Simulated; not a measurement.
**C₄H₆N₂: one molecule under many settings**

How do the results and run time of C₄H₆N₂ respond when the settings are drawn wide?

The runs use an electronic-structure code, Gaussian basis; the settings change from run to run.

### Step 1. The geometry

The structure was relaxed beforehand with PBE0-D4 in a triple-zeta def2 set.

SMILES `Cc1ncc[nH]1`, 12 atoms, charge 0, spin multiplicity 1.

Atoms are counted from 1 here; the program's logs count them from 0.

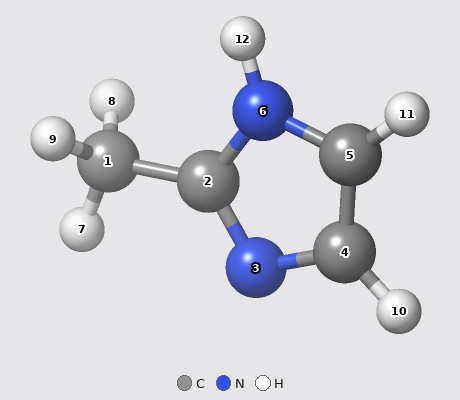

The geometry (carbon grey, nitrogen blue, hydrogen white); atoms are numbered from 1 in the order of the file.

### Step 2. LC-wPBE/cc-pVDZ

Set apart from the defaults: high accuracy.

Input file in.yaml:

```yaml
crystal:
  periodic: [false, false, false]
  atoms:
    - {symbol: C, position_ang: [-0.913646, -0.708610, 1.492139]}
    - {symbol: C, position_ang: [-0.056012, -0.186446, 0.400839]}
    - {symbol: N, position_ang: [1.253502, -0.151208, 0.402010]}
    - {symbol: C, position_ang: [1.616803, 0.407793, -0.793458]}
    - {symbol: C, position_ang: [0.513084, 0.716186, -1.530996]}
    - {symbol: N, position_ang: [-0.549601, 0.330714, -0.755059]}
    - {symbol: H, position_ang: [-0.270618, -1.078619, 2.288442]}
    - {symbol: H, position_ang: [-1.549709, -1.530354, 1.150957]}
    - {symbol: H, position_ang: [-1.562631, 0.068834, 1.905480]}
    - {symbol: H, position_ang: [2.652526, 0.556642, -1.056411]}
    - {symbol: H, position_ang: [0.386588, 1.159115, -2.504740]}
    - {symbol: H, position_ang: [-1.520295, 0.415954, -0.999183]}
basis:
  gaussian: {orbitals: cc-pVDZ}
hamiltonian: {xc: {name: LC-wPBE}}
accuracy: high
```

Started as:

```
$ dft run in.yaml --threads 4 --pin off --events-out ev --progress --plain --max-ram 10444MiB
```

Standard output:

```text
Functional definition: LC-wPBE
  name "LC-wPBE"
  cite "Vydrov & Scuseria, J. Chem. Phys. 125, 234109 (2006) doi:10.1063/1.2409292"
  cite "Heyd & Scuseria, J. Chem. Phys. 120, 7274 (2004) doi:10.1063/1.1668634"
  cite "Ernzerhof & Perdew, J. Chem. Phys. 109, 3313 (1998) doi:10.1063/1.476928"
  cite "Perdew, Burke & Ernzerhof, Phys. Rev. Lett. 77, 3865 (1996) doi:10.1103/PhysRevLett.77.3865"
  parent pbe
  parameter omega = 0.4/bohr
  exchange = pbe_x_sr(omega) + exact_x_lr(omega)
  correlation = pbe_c
2784 factors; integrals over basis functions are off by at most 3.8e-9 eV
621 factors; integrals over basis functions are off by at most 2.2e-9 eV
mean field evaluation 1: about -7217.5477 eV, gradient 4.0e1 eV
mean field evaluation 2: about -7219.3321 eV, gradient 3.2e1 eV
mean field evaluation 4: about -7221.3468 eV, gradient 2.2e0 eV
mean field evaluation 8: about -7221.3719 eV, gradient 5.9e-2 eV
mean field evaluation 16: about -7221.3719 eV, gradient 1.7e-5 eV
mean field -7221.37188151 eV, -265.3805218240 hartree, gradient 8.0e-8 eV, S^2 0.000000; 0 other end points of the search recorded, 0 dependent functions left out
reference -7221.37188152 eV, -265.3805218240 hartree; 22, 22 occupied and 92, 92 virtual orbitals, 2784 factors
Total energy: -7221.37188152 eV, -265.3805218240 hartree
```

Wall time 3.8 s (4 threads of Arm Neoverse V1, shared host).

### Step 3. HF/cc-pVTZ-DK

Options: coordinates scaled by 1.05, a point charge of 0.50 e beside it, relativity set to scalar.

Input file in.yaml:

```yaml
crystal:
  periodic: [false, false, false]
  atoms:
    - {symbol: C, position_ang: [-0.959328, -0.744041, 1.566746]}
    - {symbol: C, position_ang: [-0.058813, -0.195769, 0.420881]}
    - {symbol: N, position_ang: [1.316177, -0.158768, 0.422110]}
    - {symbol: C, position_ang: [1.697643, 0.428182, -0.833131]}
    - {symbol: C, position_ang: [0.538738, 0.751995, -1.607546]}
    - {symbol: N, position_ang: [-0.577081, 0.347249, -0.792812]}
    - {symbol: H, position_ang: [-0.284149, -1.132550, 2.402864]}
    - {symbol: H, position_ang: [-1.627195, -1.606872, 1.208505]}
    - {symbol: H, position_ang: [-1.640763, 0.072275, 2.000754]}
    - {symbol: H, position_ang: [2.785152, 0.584475, -1.109231]}
    - {symbol: H, position_ang: [0.405918, 1.217070, -2.629977]}
    - {symbol: H, position_ang: [-1.596310, 0.436752, -1.049143]}
basis:
  gaussian: {orbitals: cc-pVTZ-DK, point_charges: [{charge: 0.50, position_ang: [6.205, -0.859, -0.673]}]}
hamiltonian: {xc: {name: HF}, pseudopotentials: {relativity: scalar}}
output: {forces: true}
```

Same command.

Standard output (excerpt; [...] marks lines left out):

```text
Functional definition: HF
  name "HF"
  cite "Fock, Z. Phys. 61, 126 (1930) doi:10.1007/BF01340294"
  parent pbe
[...]
1680 factors; their error is unknown
[...]
mean field -7184.44921612 eV, -264.0236388978 hartree, gradient 2.3e-5 eV, S^2 0.000000; 0 other end points of the search recorded, 0 dependent functions left out
[...]
reference -7184.44921612 eV, -264.0236388978 hartree; 22, 22 occupied and 242, 242 virtual orbitals, 1680 factors
Total energy: -7184.44921612 eV, -264.0236388978 hartree
Relativity: scalar
Atom 0 at    -0.959328    -0.744041     1.566746 Å, force     0.012061    -0.134984     0.296162 eV/Å
Atom 1 at    -0.058813    -0.195769     0.420881 Å, force     2.390142     0.958360    -1.927550 eV/Å
Atom 2 at     1.316177    -0.158768     0.422110 Å, force    -3.828501     0.914145    -2.279153 eV/Å
Atom 3 at     1.697643     0.428182    -0.833131 Å, force    -2.770482     0.064035    -0.347785 eV/Å
Atom 4 at     0.538738     0.751995    -1.607546 Å, force     1.063668    -0.957389     2.116780 eV/Å
Atom 5 at    -0.577081     0.347249    -0.792812 Å, force     1.047327    -0.307923     0.729283 eV/Å
Atom 6 at    -0.284149    -1.132550     2.402864 Å, force    -1.143963     0.706799    -1.514290 eV/Å
Atom 7 at    -1.627195    -1.606872     1.208505 Å, force     1.219759     1.533285     0.500967 eV/Å
Atom 8 at    -1.640763     0.072275     2.000754 Å, force     1.245850    -1.347957    -0.858664 eV/Å
Atom 9 at     2.785152     0.584475    -1.109231 Å, force    -2.134364    -0.266437     0.538452 eV/Å
Atom 10 at     0.405918     1.217070    -2.629977 Å, force     0.235634    -0.906531     2.006120 eV/Å
Atom 11 at    -1.596310     0.436752    -1.049143 Å, force     2.699888    -0.245621     0.711605 eV/Å
Dipole moment:    -0.864040     0.113808    -0.258233 e Å
```

Run time: 4.1 s. Hardware: 4 threads of Arm Neoverse V1, shared host; peak memory 0.84 GiB.

Largest force 4.548 eV/Å, dipole 4.37 D.

### Step 4. PBE/def2-mTZVPP

Set apart from the defaults: D4 dispersion.

Input file in.yaml:

```yaml
crystal:
  periodic: [false, false, false]
  atoms:
    - {symbol: C, position_ang: [-0.913646, -0.708610, 1.492139]}
    - {symbol: C, position_ang: [-0.056012, -0.186446, 0.400839]}
    - {symbol: N, position_ang: [1.253502, -0.151208, 0.402010]}
    - {symbol: C, position_ang: [1.616803, 0.407793, -0.793458]}
    - {symbol: C, position_ang: [0.513084, 0.716186, -1.530996]}
    - {symbol: N, position_ang: [-0.549601, 0.330714, -0.755059]}
    - {symbol: H, position_ang: [-0.270618, -1.078619, 2.288442]}
    - {symbol: H, position_ang: [-1.549709, -1.530354, 1.150957]}
    - {symbol: H, position_ang: [-1.562631, 0.068834, 1.905480]}
    - {symbol: H, position_ang: [2.652526, 0.556642, -1.056411]}
    - {symbol: H, position_ang: [0.386588, 1.159115, -2.504740]}
    - {symbol: H, position_ang: [-1.520295, 0.415954, -0.999183]}
basis:
  gaussian: {orbitals: def2-mTZVPP}
hamiltonian: {xc: {name: PBE}, dispersion: d4}
output: {forces: true}
```

Same command.

Standard output (excerpt; [...] marks lines left out):

```text
Functional definition: PBE
  name "PBE"
  cite "Perdew, Burke & Ernzerhof, Phys. Rev. Lett. 77, 3865 (1996) doi:10.1103/PhysRevLett.77.3865"
  parent pbe
[...]
1392 factors; their error is unknown
[...]
mean field -7219.12132063 eV, -265.2978152371 hartree, gradient 4.0e-5 eV, S^2 0.000000; 0 other end points of the search recorded, 0 dependent functions left out
[...]
reference -7219.12135598 eV, -265.2978165359 hartree; 22, 22 occupied and 132, 132 virtual orbitals, 1392 factors
Total energy: -7219.38235671 eV, -265.3074081358 hartree
Atom 0 at    -0.913646    -0.708610     1.492139 Å, force    -0.024001     0.024043    -0.053649 eV/Å
Atom 1 at    -0.056012    -0.186446     0.400839 Å, force    -0.457836    -0.249911     0.514504 eV/Å
Atom 2 at     1.253502    -0.151208     0.402010 Å, force     0.718486    -0.185979     0.448052 eV/Å
Atom 3 at     1.616803     0.407793    -0.793458 Å, force     0.497903     0.045354    -0.069154 eV/Å
Atom 4 at     0.513084     0.716186    -1.530996 Å, force    -0.052544     0.225205    -0.493543 eV/Å
Atom 5 at    -0.549601     0.330714    -0.755059 Å, force    -0.277729     0.076144    -0.182095 eV/Å
Atom 6 at    -0.270618    -1.078619     2.288442 Å, force     0.153902    -0.095941     0.207623 eV/Å
Atom 7 at    -1.549709    -1.530354     1.150957 Å, force    -0.164955    -0.209339    -0.058550 eV/Å
Atom 8 at    -1.562631     0.068834     1.905480 Å, force    -0.168578     0.176052     0.123645 eV/Å
Atom 9 at     2.652526     0.556642    -1.056411 Å, force     0.272465     0.035354    -0.061201 eV/Å
Atom 10 at     0.386588     1.159115    -2.504740 Å, force    -0.054397     0.111887    -0.246721 eV/Å
Atom 11 at    -1.520295     0.415954    -0.999183 Å, force    -0.442717     0.047130    -0.128910 eV/Å
Dipole moment:    -0.674763     0.110239    -0.280014 e Å
```

It took 1.7 s on 4 threads of Arm Neoverse V1, shared host.

Largest force 0.867 eV/Å, dipole 3.55 D.

### Step 5. rPW86-PBE/ANO-RCC-VTZP

Options: a grid of angular degree 23, D3(BJ) with three-body dispersion, high accuracy.

in.yaml: that of step 4 with these lines changed.

```diff
@@ -16,4 +16,4 @@
 basis:
-  gaussian: {orbitals: def2-mTZVPP}
-hamiltonian: {xc: {name: PBE}, dispersion: d4}
-output: {forces: true}
+  gaussian: {orbitals: ANO-RCC-VTZP, final_grid: {core_spheres: 8, valence_spheres: 7, degree: 23}}
+hamiltonian: {xc: {name: rPW86-PBE}, dispersion: d3bjatm}
+accuracy: high
```

Same command.

Standard output:

```text
Functional definition: rPW86-PBE
  name "rPW86-PBE"
  cite "Murray, Lee & Langreth, J. Chem. Theory Comput. 5, 2754 (2009) doi:10.1021/ct900365q"
  cite "Perdew, Burke & Ernzerhof, Phys. Rev. Lett. 77, 3865 (1996) doi:10.1103/PhysRevLett.77.3865"
  parent pbe
  exchange = rpw86_x
  correlation = pbe_c
5094 factors; integrals over basis functions are off by at most 2.7e-9 eV
mean field evaluation 1: about -7232.1996 eV, gradient 8.4e1 eV
mean field evaluation 2: about -7160.0789 eV, gradient 1.7e2 eV
mean field evaluation 4: about -7247.4478 eV, gradient 1.4e1 eV
mean field evaluation 8: about -7247.9706 eV, gradient 3.8e-1 eV
mean field evaluation 16: about -7247.9795 eV, gradient 2.7e-4 eV
mean field -7247.97950415 eV, -266.3583339204 hartree, gradient 5.9e-8 eV, S^2 0.000000; 0 other end points of the search recorded, 0 dependent functions left out
reference -7247.97952546 eV, -266.3583347036 hartree; 22, 22 occupied and 242, 242 virtual orbitals, 5094 factors
Total energy: -7248.23738062 eV, -266.3678107059 hartree
Relativity: scalar
```

Run time: 77 s. Hardware: 4 threads of Arm Neoverse V1, shared host; peak memory 2.4 GiB.

### Step 6. BLYP/x2c-TZVPPall

Options: charge -1, multiplicity 2, restricted open-shell orbitals, a grid of angular degree 47, a point charge of 2.00 e beside it, D3(BJ) with three-body dispersion, high accuracy.

in.yaml: that of step 5 with these lines changed.

```diff
@@ -16,4 +16,7 @@
 basis:
-  gaussian: {orbitals: ANO-RCC-VTZP, final_grid: {core_spheres: 8, valence_spheres: 7, degree: 23}}
-hamiltonian: {xc: {name: rPW86-PBE}, dispersion: d3bjatm}
+  gaussian: {orbitals: x2c-TZVPPall, final_grid: {core_spheres: 20, valence_spheres: 16, degree: 47}, point_charges: [{charge: 2.00, position_ang: [6.085, 0.684, -0.210]}]}
+total_charge: -1
+magnetization: {spin_polarized: false, initial_magnetization: 1}
+hamiltonian: {xc: {name: BLYP}, dispersion: d3bjatm}
 accuracy: high
+output: {forces: true}
```

The command is unchanged.

Standard output (excerpt; [...] marks lines left out):

```text
Functional definition: BLYP
  name "BLYP"
  cite "Becke, Phys. Rev. A 38, 3098 (1988) doi:10.1103/PhysRevA.38.3098"
  cite "Lee, Yang & Parr, Phys. Rev. B 37, 785 (1988) doi:10.1103/PhysRevB.37.785"
[...]
4830 factors; integrals over basis functions are off by at most 2.9e-8 eV
[...]
mean field -7235.06318589 eV, -265.8836679796 hartree, gradient 3.7e-8 eV, S^2 0.750000; 4 other end points of the search recorded, 0 dependent functions left out
[...]
reference -7235.06324632 eV, -265.8836702003 hartree; 23, 22 occupied and 247, 248 virtual orbitals, 4830 factors
Total energy: -7235.59968235 eV, -265.9033838607 hartree
Relativity: scalar
Atom 0 at    -0.913646    -0.708610     1.492139 Å, force    -0.145926    -0.048600     0.078780 eV/Å
Atom 1 at    -0.056012    -0.186446     0.400839 Å, force    -0.554185    -0.263173     0.624920 eV/Å
Atom 2 at     1.253502    -0.151208     0.402010 Å, force     0.840815    -0.092019     0.457099 eV/Å
Atom 3 at     1.616803     0.407793    -0.793458 Å, force     1.200856     0.079997    -1.798080 eV/Å
Atom 4 at     0.513084     0.716186    -1.530996 Å, force     0.246561     0.287346    -0.426371 eV/Å
Atom 5 at    -0.549601     0.330714    -0.755059 Å, force    -0.828641     0.037167    -0.099386 eV/Å
Atom 6 at    -0.270618    -1.078619     2.288442 Å, force     0.070072    -0.070892     0.142726 eV/Å
Atom 7 at    -1.549709    -1.530354     1.150957 Å, force    -0.132439    -0.119005    -0.011631 eV/Å
Atom 8 at    -1.562631     0.068834     1.905480 Å, force    -0.140790     0.086262     0.083001 eV/Å
Atom 9 at     2.652526     0.556642    -1.056411 Å, force     3.652977     0.205983     2.410397 eV/Å
Atom 10 at     0.386588     1.159115    -2.504740 Å, force     0.129602     0.013198    -0.104278 eV/Å
Atom 11 at    -1.520295     0.415954    -0.999183 Å, force    -0.395707     0.026540    -0.083313 eV/Å
Dipole moment:    -4.041262    -0.438002     0.619869 e Å
```

Wall time 32 s (4 threads of Arm Neoverse V1, shared host); peak memory 2.3 GiB.

Largest force 4.381 eV/Å.

(Part 1 of 2 ends here.)
